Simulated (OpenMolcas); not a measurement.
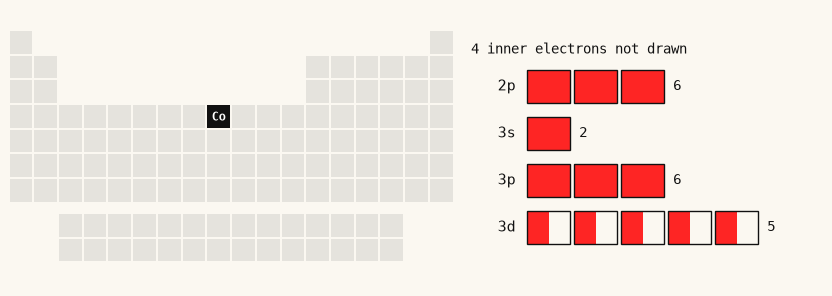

Left, the place of cobalt in the periodic table; right, the outer shells of the leading configuration of the lowest level: a box for each of the 2l + 1 orbitals, shaded by the share of the shell that is filled, with the electron count at the right.

Multiconfigurational calculation: Co⁴⁺ (part 1 of 2)

System: Co⁴⁺, among 6 point charges of −1 e at 1.79 Å, octahedron (Oh), whose field is part of the energies.
Method: state-averaged CASSCF, active space 5 electrons in the shell 3d, basis ANO-RCC-VDZP, DKH2 scalar Hamiltonian, spin-orbit coupling by RASSI with atomic mean-field integrals (OpenMolcas).

**Input**
```
&GATEWAY
Coord
1

Co 0.0 0.0 0.0
Basis=ANO-RCC-VDZP
Group=XYZ
NoMove
AngMom=0.0 0.0 0.0
AMFI
XField
3 Angstrom 0
1.790000 0.000000 0.000000 -1.000000
0.000000 1.790000 0.000000 -1.000000
0.000000 0.000000 1.790000 -1.000000
&SEWARD
&RASSCF
FileOrb=start.orb
Symmetry=1
Spin=6
nActEl=5 0 0
Inactive=3 6
Ras2=5 0
CIRoot=1 1 1
SDav=1
CIMx=300
Iter=120 100
PrWF=0.3
OrbListing=Nothing
MaxOrb=0
>>> COPY $Project.JobIph JOB001
&RASSCF
FileOrb=start.orb
Symmetry=1
Spin=4
nActEl=5 0 0
Inactive=3 6
Ras2=5 0
CIRoot=24 24 1
SDav=24
CIMx=300
Iter=120 100
PrWF=0.3
OrbListing=Nothing
MaxOrb=0
>>> COPY $Project.JobIph JOB002
&RASSCF
FileOrb=start.orb
Symmetry=1
Spin=2
nActEl=5 0 0
Inactive=3 6
Ras2=5 0
CIRoot=75 75 1
SDav=75
CIMx=300
Iter=120 100
PrWF=0.3
OrbListing=Nothing
MaxOrb=0
>>> COPY $Project.JobIph JOB003
&RASSI
NrOfJobIphs=3 1 24 75
1
1 2 3 4 5 6 7 8 9 10 11 12 13 14 15 16 17 18 19 20 21 22 23 24
1 2 3 4 5 6 7 8 9 10 11 12 13 14 15 16 17 18 19 20 21 22 23 24 25 26 27
28 29 30 31 32 33 34 35 36 37 38 39 40 41 42 43 44 45 46 47 48 49 50 51
52 53 54 55 56 57 58 59 60 61 62 63 64 65 66 67 68 69 70 71 72 73 74 75
IphNames
JOB001
JOB002
JOB003
EJob
SpinOrbit
DIPRint=1.0
SOCoupling=1000.0
Subsets=2
Property=9
'ANGMOM' 1 'ANGMOM' 2 'ANGMOM' 3 'MLTPL  1' 1 'MLTPL  1' 2 'MLTPL  1' 3
'AMFI' 1 'AMFI' 2 'AMFI' 3
SOProperty=3
'ANGMOM' 1 'ANGMOM' 2 'ANGMOM' 3
```

The file start.orb holds starting orbitals from an earlier step. A driver script formed the levels outside the program, from RASSI's spin-orbit matrix and the active-space energies, averaged over the components of each term or state.

Hardware: 1 thread of Arm Neoverse V1, 24 GiB of memory available, shared host.

Run as:
```bash
OMP_NUM_THREADS=1 MOLCAS_MEM=1689 MOLCAS_PROJECT=a pymolcas a.inp > a.log  # once for each step of the input, in one work folder
```

**Output (extracts)**
```
--- SEWARD ---
Basis set label: CO.ANO-RCC...5S4P2D1F.

      Electronic valence basis set:
      ------------------
      Associated Effective Charge  27.000000 au
      Associated Actual Charge     27.000000 au
      Nuclear Model: Point charge

      Shell  nPrim  nBasis  Cartesian Spherical Contaminant
         s      21       5        X
         p      15       4        X
         d      10       2                 X
         f       6       1                 X
                  Relativistic Douglas-Kroll-Hess integrals:
                    - DKH order of Hamiltonian: 2
                    - DKH order of Properties : 0
                  Atomic mean-field integrals
--- RASSCF ---
Wave function specifications:
      -----------------------------

      Number of closed shell electrons          18
      Number of electrons in active shells       5
      Max number of holes in RAS1 space          0
      Max nr of electrons in RAS3 space          0
      Number of inactive orbitals                9
      Number of active orbitals                  5
      Number of secondary orbitals              20
      Spin quantum number                      2.5
      State symmetry                             1
Orbital specifications:
      -----------------------

      Symmetry species                           1   2
                                                ag  au
      Frozen orbitals                            0   0
      Inactive orbitals                          3   6
      Active orbitals                            5   0
      RAS1 orbitals                              0   0
      RAS2 orbitals                              5   0
      RAS3 orbitals                              0   0
      Secondary orbitals                         7  13
      Deleted orbitals                           0   0
      Number of basis functions                 15  19
      Number of CSFs                             1
      Number of root(s) required                 1
      Iter CI   SX   CI       RASSCF       Energy    max ROT     max BLB   max BLB  Level Ln srch  Step   QN
          iter iter root      energy       change     param      element    value   shift minimum  type update
 Nr of preliminary CI iterations:   1
      Total energies have been shifted. Add                -1000.00 au
        1   1    5    1  -394.36759434    0.00E+00  -2.23E-01*   5  11 2 -7.19E-01*  0.00   0.00    SX    NO
        2   1    5    1  -395.10083671   -7.33E-01*  2.77E-02    6  12 2  3.22E-01*  0.00   0.00    SX    NO
        3   1    4    1  -395.12608324   -2.52E-02*  2.50E-02    6  12 2 -5.54E-02*  0.00   0.00    SX    NO
        4   1    4    1  -395.12939640   -3.31E-03*  1.17E-02    6  12 2  4.04E-02*  0.00   0.00    SX    NO
        5   1    4    1  -395.13020999   -8.14E-04* -4.08E-03    6  12 2 -1.97E-02*  0.00   0.65    QN   YES
        6   1    4    1  -395.13052746   -3.17E-04*  1.25E-04    4  11 1  3.21E-04*  0.00   1.02    QN   YES
        7   1    3    1  -395.13052766   -2.05E-07* -2.08E-06    6  12 2  1.98E-05   0.00   1.00    QN   YES
        8   1    2    1  -395.13052766   -1.99E-10   1.84E-07    6  12 2  2.11E-06   0.00   1.11    QN   YES
      Convergence after  8 iterations
        9   1    2    1  -395.13052766   -2.50E-12   1.84E-07    3   9 1 -2.47E-08   0.00   1.11    QN   YES
      Natural orbitals and occupation numbers for root  1
      sym 1:   1.000000   1.000000   1.000000   1.000000   1.000000
::    RASSCF root number  1 Total energy:  -1395.13052766
--- RASSCF ---
Wave function specifications:
      -----------------------------

      Number of closed shell electrons          18
      Number of electrons in active shells       5
      Max number of holes in RAS1 space          0
      Max nr of electrons in RAS3 space          0
      Number of inactive orbitals                9
      Number of active orbitals                  5
      Number of secondary orbitals              20
      Spin quantum number                      1.5
      State symmetry                             1
Orbital specifications:
      -----------------------

      Symmetry species                           1   2
                                                ag  au
      Frozen orbitals                            0   0
      Inactive orbitals                          3   6
      Active orbitals                            5   0
      RAS1 orbitals                              0   0
      RAS2 orbitals                              5   0
      RAS3 orbitals                              0   0
      Secondary orbitals                         7  13
      Deleted orbitals                           0   0
      Number of basis functions                 15  19
      Number of CSFs                            24
      Number of root(s) required                24
      Iter CI   SX   CI       RASSCF       Energy    max ROT     max BLB   max BLB  Level Ln srch  Step   QN
          iter iter root      energy       change     param      element    value   shift minimum  type update
 Nr of preliminary CI iterations:   1
      Total energies have been shifted. Add                -1000.00 au
        1   1    3    0  -394.88537641    0.00E+00   1.40E-02    4  11 1 -2.53E-02*  0.00   0.00    SX    NO
        2   1    4    0  -394.88649571   -1.12E-03* -4.90E-03    4  11 2 -2.05E-02*  0.00   0.00    SX    NO
        3   1    4    0  -394.88666656   -1.71E-04*  2.81E-03    4  11 2  8.60E-03*  0.00   0.00    SX    NO
        4   1    4    0  -394.88671116   -4.46E-05*  1.44E-03    4  11 2 -4.72E-03*  0.00   0.00    SX    NO
        5   1    4    0  -394.88672340   -1.22E-05* -4.97E-04    4  11 2  2.45E-03*  0.00   0.66    QN   YES
        6   1    2    0  -394.88672800   -4.60E-06*  8.51E-07    4  11 2  3.28E-06   0.00   1.00    QN   YES
        7   1    2    0  -394.88672800   -1.18E-11   1.65E-08    4   8 2  1.34E-07   0.00   1.00    QN   YES
      Convergence after  7 iterations
        8   1    2    0  -394.88672800    2.27E-13   1.65E-08    4   8 2  1.39E-08   0.00   1.00    QN   YES
      Natural orbitals and occupation numbers for root  1
      sym 1:   1.078297   1.012327   0.917840   1.352073   0.639463
      Natural orbitals and occupation numbers for root  2
      sym 1:   1.350823   1.011099   0.641305   1.080844   0.915929
      Natural orbitals and occupation numbers for root  3
      sym 1:   1.007199   1.423131   0.576241   1.006637   0.986791
::    RASSCF root number  1 Total energy:  -1394.93980707
::    RASSCF root number  2 Total energy:  -1394.93980707
::    RASSCF root number  3 Total energy:  -1394.93980707
::    RASSCF root number  4 Total energy:  -1394.93845671
::    RASSCF root number  5 Total energy:  -1394.93845671
::    RASSCF root number  6 Total energy:  -1394.93845671
::    RASSCF root number  7 Total energy:  -1394.93798826
::    RASSCF root number  8 Total energy:  -1394.93798826
::    RASSCF root number  9 Total energy:  -1394.93778489
::    RASSCF root number 10 Total energy:  -1394.90630091
::    RASSCF root number 11 Total energy:  -1394.90630091
::    RASSCF root number 12 Total energy:  -1394.90630091
::    RASSCF root number 13 Total energy:  -1394.89209467
::    RASSCF root number 14 Total energy:  -1394.89209467
::    RASSCF root number 15 Total energy:  -1394.89209467
::    RASSCF root number 16 Total energy:  -1394.89111951
::    RASSCF root number 17 Total energy:  -1394.89111951
::    RASSCF root number 18 Total energy:  -1394.80899545
::    RASSCF root number 19 Total energy:  -1394.80899545
::    RASSCF root number 20 Total energy:  -1394.80899545
::    RASSCF root number 21 Total energy:  -1394.80727893
::    RASSCF root number 22 Total energy:  -1394.80727893
::    RASSCF root number 23 Total energy:  -1394.80727893
::    RASSCF root number 24 Total energy:  -1394.80667041
--- RASSCF ---
Wave function specifications:
      -----------------------------

      Number of closed shell electrons          18
      Number of electrons in active shells       5
      Max number of holes in RAS1 space          0
      Max nr of electrons in RAS3 space          0
      Number of inactive orbitals                9
      Number of active orbitals                  5
      Number of secondary orbitals              20
      Spin quantum number                      0.5
      State symmetry                             1
Orbital specifications:
      -----------------------

      Symmetry species                           1   2
                                                ag  au
      Frozen orbitals                            0   0
      Inactive orbitals                          3   6
      Active orbitals                            5   0
      RAS1 orbitals                              0   0
      RAS2 orbitals                              5   0
      RAS3 orbitals                              0   0
      Secondary orbitals                         7  13
      Deleted orbitals                           0   0
      Number of basis functions                 15  19
      Number of CSFs                            75
      Number of root(s) required                75
      Iter CI   SX   CI       RASSCF       Energy    max ROT     max BLB   max BLB  Level Ln srch  Step   QN
          iter iter root      energy       change     param      element    value   shift minimum  type update
 Nr of preliminary CI iterations:   1
      Total energies have been shifted. Add                -1000.00 au
        1   1    3    0  -394.74126529    0.00E+00   8.31E-03    5  12 1 -1.52E-02*  0.00   0.00    SX    NO
        2   1    4    0  -394.74167696   -4.12E-04* -2.89E-03    6  10 2 -1.25E-02*  0.00   0.00    SX    NO
        3   1    4    0  -394.74173886   -6.19E-05* -1.67E-03    6  10 2  5.17E-03*  0.00   0.00    SX    NO
        4   1    4    0  -394.74175498   -1.61E-05* -8.53E-04    6  10 2 -2.85E-03*  0.00   0.00    SX    NO
        5   1    4    0  -394.74175937   -4.39E-06*  2.93E-04    6  10 2  1.47E-03*  0.00   0.66    QN   YES
        6   1    2    0  -394.74176101   -1.64E-06* -4.00E-07    5  12 1 -1.00E-06   0.00   1.00    QN   YES
        7   1    2    0  -394.74176101    4.55E-13   1.12E-08    6  10 2 -1.02E-07   0.00   0.27    QN   YES
      Convergence after  7 iterations
        8   1    2    0  -394.74176101   -2.05E-12   1.12E-08    6  10 2 -3.80E-08   0.00   0.27    QN   YES
      Natural orbitals and occupation numbers for root  1
      sym 1:   1.227782   0.720962   0.771308   1.227392   1.052555
      Natural orbitals and occupation numbers for root  2
      sym 1:   1.261625   1.244997   0.730918   0.743861   1.018599
      Natural orbitals and occupation numbers for root  3
      sym 1:   1.261569   0.743951   0.730854   1.018635   1.244991
::    RASSCF root number  1 Total energy:  -1394.85828836
::    RASSCF root number  2 Total energy:  -1394.85828836
::    RASSCF root number  3 Total energy:  -1394.85828836
::    RASSCF root number  4 Total energy:  -1394.85775672
::    RASSCF root number  5 Total energy:  -1394.85720608
::    RASSCF root number  6 Total energy:  -1394.85720608
::    RASSCF root number  7 Total energy:  -1394.85720608
::    RASSCF root number  8 Total energy:  -1394.85712553
::    RASSCF root number  9 Total energy:  -1394.85712553
::    RASSCF root number 10 Total energy:  -1394.85712553
::    RASSCF root number 11 Total energy:  -1394.85682809
::    RASSCF root number 12 Total energy:  -1394.85682809
::    RASSCF root number 13 Total energy:  -1394.85607665
::    RASSCF root number 14 Total energy:  -1394.82459356
::    RASSCF root number 15 Total energy:  -1394.82459356
::    RASSCF root number 16 Total energy:  -1394.82459356
::    RASSCF root number 17 Total energy:  -1394.82024974
::    RASSCF root number 18 Total energy:  -1394.82024974
::    RASSCF root number 19 Total energy:  -1394.81357845
::    RASSCF root number 20 Total energy:  -1394.81357845
::    RASSCF root number 21 Total energy:  -1394.81357845
::    RASSCF root number 22 Total energy:  -1394.81266719
::    RASSCF root number 23 Total energy:  -1394.80969294
::    RASSCF root number 24 Total energy:  -1394.80969294
::    RASSCF root number 25 Total energy:  -1394.80969294
::    RASSCF root number 26 Total energy:  -1394.79447736
::    RASSCF root number 27 Total energy:  -1394.79447736
::    RASSCF root number 28 Total energy:  -1394.79447736
::    RASSCF root number 29 Total energy:  -1394.79364241
::    RASSCF root number 30 Total energy:  -1394.79364241
```

(Continued in part 2.) Outcome of the run: converged.

The OpenMolcas run behind this needed 25 s (wall time) on one thread of Arm Neoverse V1. The machine was shared with other jobs.
